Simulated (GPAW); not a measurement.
## Dielectric function and optical constants of KCl (Sylvite)

Aim: the dielectric function of KCl (Sylvite), and the optical constants that follow from it.

Program: GPAW 26.7.0. Level of theory: DFT, PBE, plane-wave PAW (GPAW data sets), scalar-relativistic, RPA, optical limit. Results are calculated unless marked as measured.

### 1. Starting point

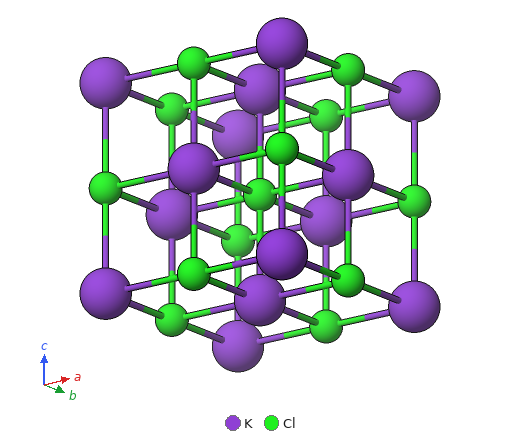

The cell as given, from a free direction (potassium purple, chlorine green). This picture shows the conventional cell, with its axes. Some periodic images of atoms are drawn too.

Coordinates:

```cif
data_structure
_symmetry_space_group_name_H-M 'P 1'
_symmetry_Int_Tables_number 1
_cell_length_a 4.4498
_cell_length_b 4.4498
_cell_length_c 4.4498
_cell_angle_alpha 60.000
_cell_angle_beta 60.000
_cell_angle_gamma 60.000
_cell_volume 62.30
loop_
_atom_site_label
_atom_site_type_symbol
_atom_site_fract_x
_atom_site_fract_y
_atom_site_fract_z
_atom_site_occupancy
K1 K 0.00000 0.00000 0.00000 1
Cl2 Cl 0.50000 0.50000 0.50000 1
```

### 2. Ground state

First the ground state: is it a metal or has it a gap?

This step: DFT, PBE, plane-wave PAW (GPAW data sets), scalar-relativistic, ground state (GPAW 26.7.0).

Input file gs.py:

```python
from ase import Atoms
from ase.dft.bandgap import bandgap
from gpaw import GPAW, PW, FermiDirac

atoms = Atoms(['K', 'Cl'],
              cell=[[0.000000000000, 3.146470000000, 3.146470000000],
                    [3.146470000000, 0.000000000000, 3.146470000000],
                    [3.146470000000, 3.146470000000, 0.000000000000]],
              scaled_positions=[[0.000000000000, 0.000000000000, 0.000000000000],
                                [0.500000000000, 0.500000000000, 0.500000000000]],
              pbc=[True, True, True])
atoms.calc = GPAW(mode=PW(500), xc='PBE', kpts={'size': (6, 6, 6), 'gamma': True},
                  occupations=FermiDirac(0.05), maxiter=150, txt='gs.txt')
print('energy (eV)', atoms.get_potential_energy())
print('Fermi level (eV)', atoms.calc.get_fermi_level())
print('valence electrons', atoms.calc.get_number_of_electrons())
print('gap (eV)', bandgap(atoms.calc, output=None)[0])
print('direct gap (eV)', bandgap(atoms.calc, direct=True, output=None)[0])
atoms.calc.write('gs.gpw')
```

Run with:

```
> OMP_NUM_THREADS=1 python gs.py
```

Numbers of over 12 decimals in the logs are rounded to 6 here.

Log:

```text
__  _  _
 | _ |_)|_||  |
 |__||  | ||/\| - 26.7.0

Versions:
  Python: 3.12.14
  ASE:    3.29.0
  Numpy:  2.5.5
  Scipy:  1.18.1
  Libxc:  7.0.0

Input parameters:
  mode=PW(ecut=500.0),
  kpts=MonkhorstPack(size=(6, 6, 6), gamma=True),
  maxiter=150,
  occupations=Occupations(name='fermi-dirac', width=0.05, fixmagmom=False),
  xc=XC(name='PBE')

Diagonalizing LCAO Hamiltonian
Converting LCAO to pw mode

                 Cl

       K

Atoms  # Å, Bohr magnetons
|   | symbol |        x |        y |        z |    initial magnetic moments |
| 0 |      K | 0.000000 | 0.000000 | 0.000000 | ( 0.0000,  0.0000,  0.0000) |
| 1 |     Cl | 3.146470 | 3.146470 | 3.146470 | ( 0.0000,  0.0000,  0.0000) |

Unit cell  # Å
| periodic |        x |        y |        z |  lengths |    angles |
|      yes | 0.000000 | 3.146470 | 3.146470 | 4.449781 | 60.000000 |
|      yes | 3.146470 | 0.000000 | 3.146470 | 4.449781 | 60.000000 |
|      yes | 3.146470 | 3.146470 | 0.000000 | 4.449781 | 60.000000 |

Number of symmetries: 48
Symmetry operations  # r_c * U_cc + t_c -> r_c
|    | kind |            matrix            |
|  0 |  σ   |  1, 0, 0,  1, 0,-1,  1,-1, 0 |
|  1 |  C2  |  1, 0, 0,  1,-1, 0,  1, 0,-1 |
|  2 |  E   |  1, 0, 0,  0, 1, 0,  0, 0, 1 |
|  3 |  σ   |  1, 0, 0,  0, 0, 1,  0, 1, 0 |
|  4 |  C4  |  1, 0,-1,  1, 0, 0,  1,-1, 0 |
|  5 |  S6  |  1, 0,-1,  1,-1, 0,  1, 0, 0 |
|  6 |  σ   |  1, 0,-1,  0, 1,-1,  0, 0,-1 |
|  7 |  C3  |  1, 0,-1,  0, 0,-1,  0, 1,-1 |
|  8 |  S6  |  1,-1, 0,  1, 0, 0,  1, 0,-1 |
|  9 |  C4  |  1,-1, 0,  1, 0,-1,  1, 0, 0 |
| 10 |  C3  |  1,-1, 0,  0,-1, 1,  0,-1, 0 |
| 11 |  σ   |  1,-1, 0,  0,-1, 0,  0,-1, 1 |
| 12 |  σ   |  0, 1, 0,  1, 0, 0,  0, 0, 1 |
| 13 |  C4  |  0, 1, 0,  0, 1,-1, -1, 1, 0 |
| 14 |  C3  |  0, 1, 0,  0, 0, 1,  1, 0, 0 |
| 15 |  S6  |  0, 1, 0, -1, 1, 0,  0, 1,-1 |
| 16 |  C2  |  0, 1,-1,  1, 0,-1,  0, 0,-1 |
| 17 |  σ   |  0, 1,-1,  0, 1, 0, -1, 1, 0 |
| 18 |  S4  |  0, 1,-1,  0, 0,-1,  1, 0,-1 |
| 19 |  C4  |  0, 1,-1, -1, 1, 0,  0, 1, 0 |
| 20 |  C3  |  0, 0, 1,  1, 0, 0,  0, 1, 0 |
| 21 |  σ   |  0, 0, 1,  0, 1, 0,  1, 0, 0 |
| 22 |  S6  |  0, 0, 1,  0,-1, 1, -1, 0, 1 |
| 23 |  C4  |  0, 0, 1, -1, 0, 1,  0,-1, 1 |
| 24 |  S4  |  0, 0,-1,  1, 0,-1,  0, 1,-1 |
| 25 |  C3  |  0, 0,-1,  0, 1,-1,  1, 0,-1 |
| 26 |  C2  |  0, 0,-1,  0,-1, 0, -1, 0, 0 |
| 27 |  S6  |  0, 0,-1, -1, 0, 0,  0,-1, 0 |
| 28 |  S4  |  0,-1, 1,  1,-1, 0,  0,-1, 0 |
| 29 |  C4  |  0,-1, 1,  0, 0, 1, -1, 0, 1 |
| 30 |  C2  |  0,-1, 1,  0,-1, 0,  1,-1, 0 |
| 31 |  σ   |  0,-1, 1, -1, 0, 1,  0, 0, 1 |
| 32 |  C3  |  0,-1, 0,  1,-1, 0,  0,-1, 1 |
| 33 |  S6  |  0,-1, 0,  0, 0,-1, -1, 0, 0 |
| 34 |  S4  |  0,-1, 0,  0,-1, 1,  1,-1, 0 |
| 35 |  C2  |  0,-1, 0, -1, 0, 0,  0, 0,-1 |
| 36 |  C2  | -1, 1, 0,  0, 1, 0,  0, 1,-1 |
| 37 |  S6  | -1, 1, 0,  0, 1,-1,  0, 1, 0 |
| 38 |  S4  | -1, 1, 0, -1, 0, 1, -1, 0, 0 |
| 39 |  C3  | -1, 1, 0, -1, 0, 0, -1, 0, 1 |
| 40 |  S6  | -1, 0, 1,  0, 0, 1,  0,-1, 1 |
| 41 |  C2  | -1, 0, 1,  0,-1, 1,  0, 0, 1 |
| 42 |  C3  | -1, 0, 1, -1, 1, 0, -1, 0, 0 |
| 43 |  S4  | -1, 0, 1, -1, 0, 0, -1, 1, 0 |
| 44 |  C2  | -1, 0, 0,  0, 0,-1,  0,-1, 0 |
| 45 |  i   | -1, 0, 0,  0,-1, 0,  0, 0,-1 |
| 46 |  σ   | -1, 0, 0, -1, 1, 0, -1, 0, 1 |
| 47 |  C2  | -1, 0, 0, -1, 0, 1, -1, 1, 0 |

BZ-sampling:
  Number of BZ points: 216
  Number of IBZ points: 16

  Monkhorst-Pack size: [6, 6, 6]
  Monkhorst-Pack shift: [0.083333, 0.083333, 0.083333]

K-points  # in reciprocal-cell coordinates
|     |                                coordinates |     weight |
|   0 | (  0.00000000,   0.00000000,   0.00000000) | 0.00462963 |
|   1 | (  0.16666667,   0.16666667,   0.00000000) | 0.02777778 |
|   2 | (  0.16666667,   0.16666667,   0.16666667) | 0.03703704 |
|   3 | (  0.33333333,   0.16666667,   0.16666667) | 0.05555556 |
|   4 | (  0.33333333,   0.33333333,  -0.33333333) | 0.05555556 |
|   5 | (  0.33333333,   0.33333333,   0.00000000) | 0.02777778 |
|   6 | (  0.33333333,   0.33333333,   0.16666667) | 0.11111111 |
|   7 | (  0.33333333,   0.33333333,   0.33333333) | 0.03703704 |
|   8 | (  0.50000000,   0.33333333,  -0.33333333) | 0.11111111 |
|   9 | (  0.50000000,   0.33333333,  -0.16666667) | 0.05555556 |
| ... |                                            |            |
|  15 | (  0.50000000,   0.50000000,   0.50000000) | 0.01851852 |

Plane wave coefficients: 1596
Cutoff: 500.0 eV

Spin-components: 1 (collinear spins)
Bands:           9
Projectors:      10
Spin-degeneracy: 2
Datatype:        complex128

Parallelization:
  kpt:    1
  domain: 1
  band:   1

Density:
  Valence electrons: 16.0
  Components: 1
  Grid points: [24 24 24]
  Charge: 0.0  # |e|

Potential:
  Grid points: [24 24 24]

species:
  K:
    name:    Potassium
    id:
    Z:       19.0
    valence: 9
    core:    10
    charge:  0.0  # [|e|]
    compensation charges:
      type: gauss
      rc: 0.35  # [Å]
      lmax: 2
    cutoffs:
      filter: 1.91  # [Å]
      core: 1.27  # [Å]
    projectors
    | kind |    occ | energy [eV] | rcut [Å] |
    |   3s |  2.000 |     -35.338 |    1.122 |
    |   4s |  1.000 |      -2.319 |    1.122 |
    |   3p |  6.000 |     -18.813 |    1.106 |
    |    p |        |       8.398 |    1.106 |
    |    d |        |       0.000 |    0.937 |

    Using partial waves for K as LCAO basis

  Cl:
    name:    Chlorine
    id:
    Z:       17.0
    valence: 7
    core:    10
    charge:  0.0  # [|e|]
    compensation charges:
      type: gauss
      rc: 0.25  # [Å]
      lmax: 2
    cutoffs:
      filter: 1.40  # [Å]
      core: 1.49  # [Å]
    projectors
    | kind |    occ | energy [eV] | rcut [Å] |
    |   3s |  2.000 |     -20.689 |    0.794 |
    |   3p |  5.000 |      -8.594 |    0.794 |
    |    s |        |       6.523 |    0.794 |
    |    p |        |      18.617 |    0.794 |
    |    d |        |       0.000 |    0.794 |

    Using partial waves for Cl as LCAO basis

Reference energy: -28937.202614  # eV

eigensolver:
  PPCG
  Converge bands: occupied
  niter=2

density mixing:
  MSR1-Mixer
  Pratt-step length: 0.05
  Maximum mixing coefficient: 0.75
  Old densities: 10
  SVD Regularization: 0.005
  Good broyden scale: 1.0
  Trust region scale: 1.0
  Backstep threshold: 4.0
  History deletion threshold: 6.0
  Fourier metric: weight=20.0, sigma=0.015

occupation numbers:
  Fermi-Dirac:
    width: 0.0500  # eV

poisson solver:
  ecut: 4000.0  # eV

xc functional:
  name: PBE with 2 nearest neighbor stencil

convergence criteria:
- Maximum [total energy] change in last 3 cyles: 0.0005 eV / valence electron
- Maximum integral of absolute [dens]ity change: 0.0001 electrons / valence electron
- Maximum integral of absolute [eigenst]ate change: 4e-08 eV^2 / valence electron
maximum number of iterations: 150

SCF iterations
|iter     |      energy | eigst |  dens |
|iter:   1||   -7.140288 | -0.29 |       |
|iter:   2||   -7.102072 | -2.31 | -1.28 |
|iter:   3||   -6.950580 | -1.29 | -1.32 |
|iter:   4||   -6.952766 | -2.63 | -1.67 |
|iter:   5||   -6.955833c| -3.73 | -2.04 |
|iter:   6||   -6.956149c| -4.88 | -2.68 |
|iter:   7||   -6.956167c| -6.15 | -3.45 |
|iter:   8||   -6.956169c| -7.05 | -3.96 |
|iter:   9||   -6.956169c| -7.70c| -5.05c|

Converged in 9 steps
SCF loop duration: 3.802 s (0.422 s/step)
Energy contributions relative to reference atoms: (reference = -28937.202614)

Energy contributions:
  Kinetic:           3.917003
  Coulomb:          -3.194427
  Zero:             -0.647151
  External:          0.000000
  Xc:               -7.031594
  Entropy:          -0.000000
  Spinorbit:         0.000000
  ----------------------------
  Free energy:      -6.956169
  Extrapolated:     -6.956169

dipole moment: (-22.928951, -22.928951, -22.928951)  # |e|*Ang

Fermi level: 1.678
Eigenvalues  # (at kpt = [0.000, 0.000, 0.000])
| band index |      eig [eV] | occ [0-2] |
|          0 |       -27.497 |     2.000 |
|          1 |       -12.443 |     2.000 |
|          2 |       -10.991 |     2.000 |
|          3 |       -10.991 |     2.000 |
|          4 |       -10.991 |     2.000 |
|          5 |        -0.329 |     2.000 |
|          6 |        -0.329 |     2.000 |
|          7 |        -0.329 |     2.000 |
|          8 |         4.864 |     0.000 |

Gap: 5.193 eV
Transition (v -> c):
  (s=0, k=0, n=7, [0.00, 0.00, 0.00]) -> (s=0, k=0, n=8, [0.00, 0.00, 0.00])
No difference between direct/indirect transitions

--- standard output ---
energy (eV) -6.956169
Fermi level (eV) 1.678373
valence electrons 16.0
gap (eV) 5.193027
direct gap (eV) 5.193027
```

Elapsed: 5.1 s, on 1 thread of Arm Neoverse V2, shared host; peak memory 0.14 GiB.

This step gave:

```
energy                 : -6.956 eV
Fermi energy           : 1.678 eV
gap on the k-mesh      : 5.193 eV
direct gap on the mesh : 5.193 eV
electrons              : 16
```

There is a gap, 5.19 eV on this mesh (points off the mesh can give less), so no carriers' term is needed.

### 3. Bands for the response

The response needs many more empty bands than the density does.

This step: DFT, PBE, plane-wave PAW (GPAW data sets), scalar-relativistic, bands at fixed density (GPAW 26.7.0).

Input file nscf.py:

```python
from ase.dft.bandgap import bandgap
from gpaw import GPAW, FermiDirac

calc = GPAW('gs.gpw').fixed_density(kpts={'size': (10, 10, 10), 'gamma': True}, nbands=44, convergence={'bands': 38},
                                    occupations=FermiDirac(0.001), txt='nscf.txt')
print('gap (eV)', bandgap(calc, output=None)[0])
print('direct gap (eV)', bandgap(calc, direct=True, output=None)[0])
print('top band over the Fermi level (eV)', min(calc.get_eigenvalues(kpt=k)[37] for k in range(len(calc.get_ibz_k_points()))) - calc.get_fermi_level())
calc.write('full.gpw', mode='all')
```

Run with:

```
> OMP_NUM_THREADS=1 python nscf.py
```

Log:

```text
Diagonalizing LCAO Hamiltonian
Converting LCAO to pw mode
convergence criteria:
- Maximum integral of absolute [eigenst]ate change: 4e-08 eV^2 / valence electron
maximum number of iterations: 150

SCF iterations
|iter     |      energy | eigst |  dens |
|iter:   1||             | +3.73 |       |
|iter:   2||             | +2.42 |       |
|iter:   3||             | +1.29 |       |
|iter:   4||             | +0.29 |       |
|iter:   5||             | -0.63 |       |
|iter:   6||             | -1.53 |       |
|iter:   7||             | -2.51 |       |
|iter:   8||             | -3.29 |       |
|iter:   9||             | -3.91 |       |
|iter:  10||             | -4.42 |       |
|iter:  11||             | -4.83 |       |
|iter:  12||             | -5.14 |       |
|iter:  13||             | -5.34 |       |
|iter:  14||             | -5.64 |       |
|iter:  15||             | -5.86 |       |
|iter:  16||             | -6.19 |       |
|iter:  17||             | -6.35 |       |
|iter:  18||             | -6.58 |       |
|iter:  19||             | -6.76 |       |
|iter:  20||             | -6.91 |       |
|iter:  21||             | -7.12 |       |
|iter:  22||             | -7.23 |       |
|iter:  23||             | -7.38 |       |
|iter:  24||             | -7.61c|       |
SCF steps: 24
  __  _  _
 | _ |_)|_||  |
 |__||  | ||/\| - 26.7.0

Versions:
  Python: 3.12.14
  ASE:    3.29.0
  Numpy:  2.5.5
  Scipy:  1.18.1
  Libxc:  7.0.0

Input parameters:
  mode=PW(ecut=500.0),
  convergence={'bands': 38},
  gpts=array([24, 24, 24]),
  kpts=MonkhorstPack(size=(10, 10, 10), gamma=True),
  maxiter=150,
  nbands=44,
  occupations=Occupations(name='fermi-dirac', width=0.001, fixmagmom=False),
  parallel={},
  xc=XC(name='PBE')

--- standard output ---
gap (eV) 5.193027
direct gap (eV) 5.193027
top band over the Fermi level (eV) 29.381941
```

Elapsed: 1.7 min, on 1 thread; peak memory 0.21 GiB.

(Continued in part 2 of 2.)

[Machine, clock and banner lines and Python warnings are left out of the logs.]

[Logs are printed without paths, hosts, clocks, repeated set-up lines and the standing remarks that a program may print on its own settings, such as how far it seeks lower states.]

[Hosts, paths, dates, database ids (printed as entryN), source tags and the programs' standing remarks are cut or masked in the printed files.]
